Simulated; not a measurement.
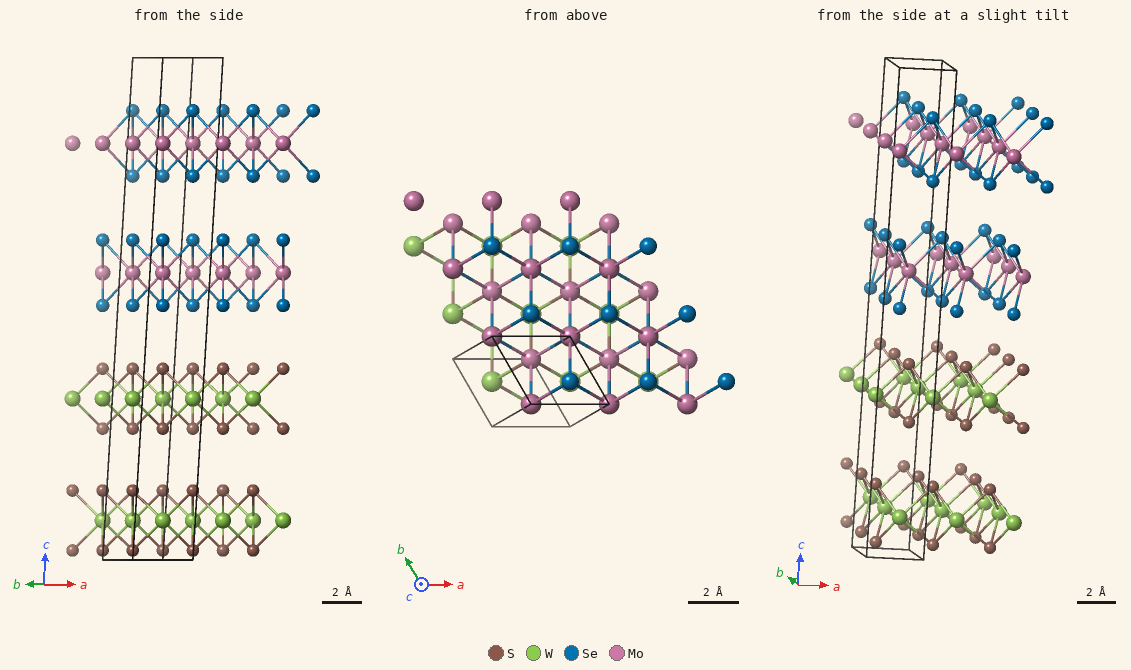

A ball-and-stick picture of a periodic stack of two materials, seen from the side, from above and from the side at a slight tilt; the box is the simulation cell in a reduced setting, and 3×3 cells are drawn in the plane (a layer on the cell's face shows at both ends).

Identify both sides of the interface and their planes.

Answer. WS2 (0 0 1) (R3m, 6 atoms) and MoSe2 (0 0 1) (R3m, 6 atoms).

Give the in-plane cell and the period of the stack.

Answer. The in-plane vectors are 3.15 and 3.15 Å long, those of WS2, to which MoSe2 is strained; the stack repeats after 26.3 Å.

The atoms and the stacking vector were relaxed with the program, DFT PBEsol, scalar-relativistic, plane waves, PAW, the in-plane cell held. The two parents, named as they started, are listed structures, not always the stable forms, and thin layers can change their stacking on relaxation.

Time and hardware: a run of the PBEsol cell relaxation behind this (12 atoms in its input) took 46 s of wall time on 2 threads of Intel Xeon Platinum 8488C (Sapphire Rapids), with a peak memory of 0.86 GiB. The host was shared, so the time is rough. The program was a development build.
